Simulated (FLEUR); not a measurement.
# MnS (Rambergite): which magnetic order is lowest, part 2 of 3

Wanted: the moments of MnS (Rambergite) and the energy of each order that was tried.

FLEUR MaX-R8.1; PBE; all-electron FLAPW, Dirac cores, scalar-relativistic bands.

So far, largest spin moment in the muffin-tin sphere (μB): step 2 (order 1, typed as ferro ++) 4.54.

The database entry behind the starting cell differs from later determinations by our own check (about 0.3 % short against later determinations), so it need not match the best structure at ambient conditions.

**3. Run 2 (antiferro +-)**

Reversing part of the moments tests the sign of the couplings between them.

Contents of inp.xml:

```
<?xml version="1.0" encoding="UTF-8" standalone="no"?>
<fleurInput fleurInputVersion="0.39">
   <comment>
      MnS
   </comment>
   <calculationSetup>
      <cutoffs Kmax="4.29" Gmax="12.9" GmaxXC="12.9" numbands="0"/>
      <scfLoop itmax="90" minDistance="0.00002" maxIterBroyd="15" imix="Anderson" alpha="0.05" precondParam="0.0" spinf="2.0" sdNocoIR="T"/>
      <coreElectrons ctail="T" frcor="F" kcrel="0" coretail_lmax="0"/>
      <xcFunctional name="pbe" relativisticCorrections="F"/>
      <magnetism jspins="2"/>
      <soc l_soc="F" theta="0.0" phi="0.0" spav="F"/>
      <expertModes spex="0" secvar="F"/>
      <geometryOptimization l_f="F" forcealpha="1.0" forcemix="BFGS" epsdisp="0.00001" epsforce="0.00001"/>
      <ldaU l_linMix="F" mixParam="0.05" spinf="1.0"/>
   </calculationSetup>
   <cell>
      <bzIntegration valenceElectrons="42.0" mode="hist" fermiSmearingEnergy="0.00183747">
         <kPointListSelection listName="default-1"/>
         <xi:include xmlns:xi="http://www.w3.org/2001/XInclude" href="kpts.xml"> </xi:include>
      </bzIntegration>
      <xi:include xmlns:xi="http://www.w3.org/2001/XInclude" href="sym.xml"> </xi:include>
      <bulkLattice scale="1.0">
         <bravaisMatrix>
            <row-1>    7.5135510713529081     0.0000000000188973     0.0000000000000000</row-1>
            <row-2>   -3.7567755356859025     6.5069261004216132     0.0000000000000000</row-2>
            <row-3>    0.0000000000000000     0.0000000000000000    12.1547184334272007</row-3>
         </bravaisMatrix>
      </bulkLattice>
   </cell>
   <atomSpecies>
      <species name="Manganese 4.500" element="Mn" atomicNumber="25">
         <mtSphere radius="2.69" gridPoints="889" logIncrement="0.014"/>
         <atomicCutoffs lmax="10" lnonsphr="8"/>
         <electronConfig flipSpins="F">
            <coreConfig>(1s1/2) (2s1/2) (2p1/2) (2p3/2)</coreConfig>
            <valenceConfig>(3s1/2) (3p1/2) (3p3/2) (4s1/2) (3d3/2) (3d5/2)</valenceConfig>
            <stateOccupation state="(3d3/2)" spinUp="1.75" spinDown="0.25"/>
            <stateOccupation state="(3d5/2)" spinUp="3.0" spinDown="0.0"/>
         </electronConfig>
         <energyParameters s="4" p="4" d="3" f="4"/>
         <lo type="SCLO" l="0" n="3" eDeriv="0"/>
         <lo type="SCLO" l="1" n="3" eDeriv="0"/>
      </species>
      <species name="Manganese -4.500" element="Mn" atomicNumber="25">
         <mtSphere radius="2.69" gridPoints="889" logIncrement="0.014"/>
         <atomicCutoffs lmax="10" lnonsphr="8"/>
         <electronConfig flipSpins="F">
            <coreConfig>(1s1/2) (2s1/2) (2p1/2) (2p3/2)</coreConfig>
            <valenceConfig>(3s1/2) (3p1/2) (3p3/2) (4s1/2) (3d3/2) (3d5/2)</valenceConfig>
            <stateOccupation state="(3d3/2)" spinUp="0.25" spinDown="1.75"/>
            <stateOccupation state="(3d5/2)" spinUp="0.0" spinDown="3.0"/>
         </electronConfig>
         <energyParameters s="4" p="4" d="3" f="4"/>
         <lo type="SCLO" l="0" n="3" eDeriv="0"/>
         <lo type="SCLO" l="1" n="3" eDeriv="0"/>
      </species>
      <species name="Sulfur (S)" element="S" atomicNumber="16">
         <mtSphere radius="1.75" gridPoints="579" logIncrement="0.02"/>
         <atomicCutoffs lmax="6" lnonsphr="4"/>
         <electronConfig flipSpins="F">
            <coreConfig>(1s1/2) (2s1/2) (2p1/2) (2p3/2)</coreConfig>
            <valenceConfig>(3s1/2) (3p1/2) (3p3/2)</valenceConfig>
            <stateOccupation state="(3p1/2)" spinUp="0.666667" spinDown="0.666667"/>
            <stateOccupation state="(3p3/2)" spinUp="1.333333" spinDown="1.333333"/>
         </electronConfig>
         <energyParameters s="3" p="3" d="3" f="4"/>
      </species>
   </atomSpecies>
   <atomGroups>
      <atomGroup species="Manganese 4.500">
         <relPos label="                   1">1.000/3.000 -1.000/3.000 .0000000000</relPos>
         <force calculate="T" relaxXYZ="TTT"/>
      </atomGroup>
      <atomGroup species="Manganese -4.500">
         <relPos label="                   2">-1.000/3.000 1.000/3.000 1.000/2.000</relPos>
         <force calculate="T" relaxXYZ="TTT"/>
      </atomGroup>
      <atomGroup species="Sulfur (S)">
         <relPos label="                   3">1.000/3.000 -1.000/3.000 .3850000000</relPos>
         <force calculate="T" relaxXYZ="TTT"/>
      </atomGroup>
      <atomGroup species="Sulfur (S)">
         <relPos label="                   4">-1.000/3.000 1.000/3.000 -.1150000000</relPos>
         <force calculate="T" relaxXYZ="TTT"/>
      </atomGroup>
   </atomGroups>
   <output dos="F" band="F" slice="F">
      <bandDOS minEnergy="-.5*Htr" maxEnergy="0.5*Htr" sigma="0.015" storeEVData="T"/>
      <plotting iplot="0" polar="F">
         <plot TwoD="T" vec1="  1.0  0.0  0.0" vec2="  0.0  1.0  0.0" vec3="  0.0  0.0  1.0" zero="  0.0  0.0  0.0" file="plot"/>
      </plotting>
      <moessbauerParams electricFieldGradient="F" isomerShift="F" coreHyperfine="F" valenceHyperfine="F"/>
   </output>
</fleurInput>
```

Contents of crystal.txt:

```
MnS
&input film=F cartesian=F /
3.97599999997  0.00000000001  0.00000000000
-1.98799999999  3.44331700542  0.00000000000
0.00000000000  0.00000000000  6.43200000000
1.8897261246
1.0 1.0 1.0

4
25 0.33333333333  0.66666666667  0.00000000000 : 4.500
25 0.66666666667  0.33333333333  0.50000000000 : -4.500
16 0.33333333333  0.66666666667  0.38500000000
16 0.66666666667  0.33333333333  0.88500000000

&kpt div1=6 div2=6 div3=6 gamma=T /
```

The run is started by

```sh
OMP_NUM_THREADS=1 inpgen -f crystal.txt > inpgen.log  # inp.xml is then edited as shown
OMP_NUM_THREADS=1 mpirun -n 4 fleur_MPI > fleur.log
```

Output:

```text
[banner, memory and clock lines left out]
Welcome to FLEUR        (www.flapw.de)
      MaX-Release 8.1          (www.max-centre.eu)

 ========== k-point set info ==========
 Selected k-point list: default-1
 k-point list type: mesh
 0 x 0 x 0
 Number of k points: 36

 ------------Calculation Setup---------------------------
 Number of PE/node        :            4
 Number of OMP-threads    :            1
 k-points in parallel     :            4
 pe's per k-point         :            1
 No of k-point loops      :            9
 Eigenvalue solver        :       lapack
 Number of basis functions:          832
 Approximate size of matrices (H+S) per k-point:         0.021 GB
 Iteration:     1   Distance:       8.90966417 me/bohr^3
 Iteration:     2   Distance:       8.18586880 me/bohr^3
 Iteration:     3   Distance:       4.76403021 me/bohr^3
 Iteration:     4   Distance:       3.34464296 me/bohr^3
 Iteration:     5   Distance:       2.22116377 me/bohr^3
 Iteration:     6   Distance:       0.44717257 me/bohr^3
 Iteration:     7   Distance:       0.40833967 me/bohr^3
 Iteration:     8   Distance:       0.08159789 me/bohr^3
 Iteration:     9   Distance:       0.07641132 me/bohr^3
 Iteration:    10   Distance:       0.01168234 me/bohr^3
 Iteration:    11   Distance:       0.01229606 me/bohr^3
 Iteration:    12   Distance:       0.00501457 me/bohr^3
 Iteration:    13   Distance:       0.00440831 me/bohr^3
 Iteration:    14   Distance:       0.00276780 me/bohr^3
 Iteration:    15   Distance:       0.00049425 me/bohr^3
 Iteration:    16   Distance:       0.00043293 me/bohr^3
 Iteration:    17   Distance:       0.00031549 me/bohr^3
 Iteration:    18   Distance:       0.00015091 me/bohr^3
 Iteration:    19   Distance:       0.00003859 me/bohr^3
 Iteration:    20   Distance:       0.00002707 me/bohr^3
 Iteration:    21   Distance:       0.00001069 me/bohr^3

 ********************************************************************
 Run finished successfully
 Stop message:
   all done
 ********************************************************************

--- out.xml (last complete iteration) ---
<iteration numberForCurrentRun="   21" overallNumber="   21">
         [... left out ...]
         <bandgap value="0.6451252437" units="eV"/>
         <sumValenceSingleParticleEnergies value="-29.8566027971" units="Htr"/>
         <FermiEnergy value="0.1862890001" units="Htr"/>
         <valenceDensity>
            <mtCharges spin="1">
               <mtCharge atomType="1" total="9.3087487" s="1.2403350" p="3.2816799" d="4.7466148" f="0.0284412"/>
               <mtCharge atomType="2" total="4.9454581" s="1.1888303" p="3.2047066" d="0.5081006" f="0.0308420"/>
               <mtCharge atomType="3" total="1.4974291" s="0.5441541" p="0.9459880" d="0.0068596" f="0.0003461"/>
               <mtCharge atomType="4" total="1.5364282" s="0.5478785" p="0.9718372" d="0.0155730" f="0.0009652"/>
            </mtCharges>
            <mtCharges spin="2">
               <mtCharge atomType="1" total="4.9454579" s="1.1888303" p="3.2047064" d="0.5081006" f="0.0308419"/>
               <mtCharge atomType="2" total="9.3087476" s="1.2403337" p="3.2816784" d="4.7466163" f="0.0284413"/>
               <mtCharge atomType="3" total="1.5364306" s="0.5478787" p="0.9718393" d="0.0155731" f="0.0009652"/>
               <mtCharge atomType="4" total="1.4974307" s="0.5441543" p="0.9459895" d="0.0068596" f="0.0003461"/>
            </mtCharges>
            <spinDependentCharge spin="1" total="21.0000000" interstitial="3.7119359" mtSpheres="17.2880641"/>
            <spinDependentCharge spin="2" total="21.0000000" interstitial="3.7119332" mtSpheres="17.2880668"/>
            <totalCharge value="42.0000000000"/>
         </valenceDensity>
         [... left out ...]
         <magneticMomentsInMTSpheres units="muBohr">
            <globalMagMoment atomType="1" vec="0.00000   0.00000   4.36329"/>
            <localMagMoment atomType="1" vec="0.00000   0.00000   4.36329"/>
            <globalMagMoment atomType="2" vec="0.00000   0.00000  -4.36329"/>
            <localMagMoment atomType="2" vec="0.00000   0.00000  -4.36329"/>
            <globalMagMoment atomType="3" vec="0.00000   0.00000  -0.03900"/>
            <localMagMoment atomType="3" vec="0.00000   0.00000  -0.03900"/>
            <globalMagMoment atomType="4" vec="0.00000   0.00000   0.03900"/>
            <localMagMoment atomType="4" vec="0.00000   0.00000   0.03900"/>
         </magneticMomentsInMTSpheres>
         [... left out ...]
         <totalEnergy value="    -3115.7919244078" units="Htr">
            <sumOfEigenvalues value="    -1799.2174866020">
               <coreElectrons value="-1769.3608838049"/>
               <valenceElectrons value="-29.8566027971"/>
            </sumOfEigenvalues>
            <densityCoulombPotentialIntegral value="-4745.4274644782"/>
            <densityEffectivePotentialIntegral value="-4947.6417669451"/>
            <chargeDenXCDenIntegral value="-156.0460272852"/>
            <FockExchangeEnergyValence value="0.0000000000"/>
            <FockExchangeEnergyCore value="0.0000000000"/>
         [... left out ...]
            <tkbTimesEntropy value="0.0000039317"/>
            <freeEnergy value="-3115.7919283395"/>
            <extrapolationTo0K value="-3115.7919263737"/>
         </totalEnergy>
         <densityConvergence units="me/bohr^3">
            <chargeDensity spin="1" distance="0.0000074010"/>
            <chargeDensity spin="2" distance="0.0000075218"/>
            <overallChargeDensity distance="0.0000106870"/>
            <spinDensity distance="0.0000104160"/>
         </densityConvergence>
      </iteration>
```

Elapsed: 4.3 min, on 4 MPI ranks of Arm Neoverse V1, shared host; peak memory 0.48 GiB; 17 min of CPU time.

Spin moment in the muffin-tin sphere by atom:

```csv
atom,spin moment in the muffin-tin sphere (μB)
Mn1,4.36
Mn2,-4.36
S3,-0.04
S4,0.04
```

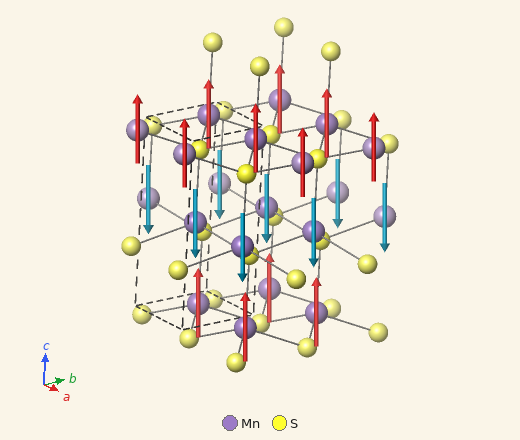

Spin moment in the muffin-tin sphere as arrows, the longest 4.36 μB. Up and down stand for the sign. Arrows give size and sign along the axis of quantisation, drawn up and down the page. The two directions have two colours. 2×2×1 cells are drawn. Some periodic images of atoms are drawn too.

Read from the output:

| Quantity | Value |
| --- | --- |
| free energy | -84785.0176 eV |
| program's band gap on this mesh (in a metal only a level spacing) | 0.6451 eV |
| magnetization | 0 μB |
| final state | antiferromagnetic |

It lies 176 meV a seeded atom under the first start, and its largest moment is 4.36 μB against 4.54 μB.

**4. Run 3 (antiferro q=(0,1/2,1/2) +-+-)**

Another pattern of signs weighs the neighbour shells otherwise.

This order needs a doubled cell of 8 atoms. The mesh is halved along the doubled vector, so that both cells sample the same points. The k list default-1 (kpts.xml, not shown) is a Γ-centred 6×3×6 mesh.

Changes to inp.xml since step 3:

```diff
@@ -17,3 +17,3 @@
    <cell>
-      <bzIntegration valenceElectrons="42.0" mode="hist" fermiSmearingEnergy="0.00183747">
+      <bzIntegration valenceElectrons="84.0" mode="hist" fermiSmearingEnergy="0.00183747">
          <kPointListSelection listName="default-1"/>
@@ -24,5 +24,5 @@
          <bravaisMatrix>
-            <row-1>    7.5135510713529081     0.0000000000188973     0.0000000000000000</row-1>
-            <row-2>   -3.7567755356859025     6.5069261004216132     0.0000000000000000</row-2>
-            <row-3>    0.0000000000000000     0.0000000000000000    12.1547184334272007</row-3>
+            <row-1>    7.5135510714095997     0.0000000000000000     0.0000000000000000</row-1>
+            <row-2>   -7.5135510714095997    13.0138522007676372     0.0000000000000000</row-2>
+            <row-3>   -3.7567755357047998     6.5069261003838186    12.1547184334272007</row-3>
          </bravaisMatrix>
@@ -71,3 +71,3 @@
       <atomGroup species="Manganese 4.500">
-         <relPos label="                   1">1.000/3.000 -1.000/3.000 .0000000000</relPos>
+         <relPos label="                   1">1.000/3.000 1.000/3.000 .0000000000</relPos>
          <force calculate="T" relaxXYZ="TTT"/>
@@ -75,3 +75,11 @@
       <atomGroup species="Manganese -4.500">
-         <relPos label="                   2">-1.000/3.000 1.000/3.000 1.000/2.000</relPos>
+         <relPos label="                   2">1.000/3.000 -1.000/6.000 .0000000000</relPos>
+         <force calculate="T" relaxXYZ="TTT"/>
+      </atomGroup>
+      <atomGroup species="Manganese 4.500">
+         <relPos label="                   3">-1.000/3.000 -1.000/12.000 1.000/2.000</relPos>
+         <force calculate="T" relaxXYZ="TTT"/>
+      </atomGroup>
+      <atomGroup species="Manganese -4.500">
+         <relPos label="                   4">-1.000/3.000 5.000/12.000 1.000/2.000</relPos>
          <force calculate="T" relaxXYZ="TTT"/>
@@ -79,3 +87,3 @@
       <atomGroup species="Sulfur (S)">
-         <relPos label="                   3">1.000/3.000 -1.000/3.000 .3850000000</relPos>
+         <relPos label="                   5">1.000/3.000 .1408333333 .3850000000</relPos>
          <force calculate="T" relaxXYZ="TTT"/>
@@ -83,3 +91,11 @@
       <atomGroup species="Sulfur (S)">
-         <relPos label="                   4">-1.000/3.000 1.000/3.000 -.1150000000</relPos>
+         <relPos label="                   6">1.000/3.000 -.3591666667 .3850000000</relPos>
+         <force calculate="T" relaxXYZ="TTT"/>
+      </atomGroup>
+      <atomGroup species="Sulfur (S)">
+         <relPos label="                   7">-1.000/3.000 -.2758333334 -.1150000000</relPos>
+         <force calculate="T" relaxXYZ="TTT"/>
+      </atomGroup>
+      <atomGroup species="Sulfur (S)">
+         <relPos label="                   8">-1.000/3.000 .2241666666 -.1150000000</relPos>
          <force calculate="T" relaxXYZ="TTT"/>
```

Contents of crystal.txt:

```
MnS
&input film=F cartesian=F /
3.97600000000  0.00000000000  0.00000000000
-3.97600000000  6.88663401080  0.00000000000
-1.98800000000  3.44331700540  6.43200000000
1.8897261246
1.0 1.0 1.0

8
25 0.33333333340  0.33333333340  0.00000000000 : 4.500
25 0.33333333330  0.83333333330  0.00000000000 : -4.500
25 0.66666666660  0.91666666660  0.50000000000 : 4.500
25 0.66666666660  0.41666666660  0.50000000000 : -4.500
16 0.33333333330  0.14083333330  0.38500000000
16 0.33333333330  0.64083333330  0.38500000000
16 0.66666666660  0.72416666660  0.88500000000
16 0.66666666660  0.22416666660  0.88500000000

&kpt div1=6 div2=3 div3=6 gamma=T /
```

Output:

```text
[banner, memory and clock lines left out]
Welcome to FLEUR        (www.flapw.de)
      MaX-Release 8.1          (www.max-centre.eu)

 ========== k-point set info ==========
 Selected k-point list: default-1
 k-point list type: mesh
 6 x 3 x 6
 Number of k points: 56

 [... set-up left out ...]
 Iteration:     1   Distance:       8.86059277 me/bohr^3
 Iteration:     2   Distance:       8.14359982 me/bohr^3
 Iteration:     3   Distance:       4.79200676 me/bohr^3
 Iteration:     4   Distance:       3.34010058 me/bohr^3
 Iteration:     5   Distance:       2.22236202 me/bohr^3
[...]
<sumOfEigenvalues value="    -3598.5710552809">
               <coreElectrons value="-3538.8346666797"/>
               <valenceElectrons value="-59.7363886012"/>
            </sumOfEigenvalues>
         [... left out ...]
            <freeEnergy value="-6231.5944005697"/>
            <extrapolationTo0K value="-6231.5944005697"/>
         </totalEnergy>
         <densityConvergence units="me/bohr^3">
            <chargeDensity spin="1" distance="0.0000278096"/>
            <chargeDensity spin="2" distance="0.0000270154"/>
            <overallChargeDensity distance="0.0000453671"/>
            <spinDensity distance="0.0000307936"/>
         </densityConvergence>
      </iteration>
```

Run time: 54 min. Hardware: 4 MPI ranks; peak memory 2.1 GiB.

The run was cut off at its time limit.

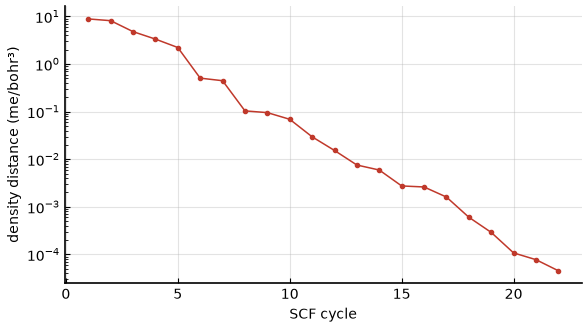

Distance of input and output densities by cycle.

After 22 cycles the density distance stands at 4.5e-5 me/bohr³, still falling.

(Part 2 of 3 ends here.)

[Logs and program files are shortened in this print: banners, set-up blocks, solver, clock and traceback lines can be left out without a mark of their own.]

[Logs are printed without paths, hosts, clocks, repeated set-up lines and the standing remarks that a program may print on its own settings, such as how far it seeks lower states.]

[Hosts, paths, dates, database ids (printed as entryN), source tags and the programs' standing remarks are cut or masked in the printed files.]

[Where a cell is said to come from a database of computed structures, the database is the Materials Project.]
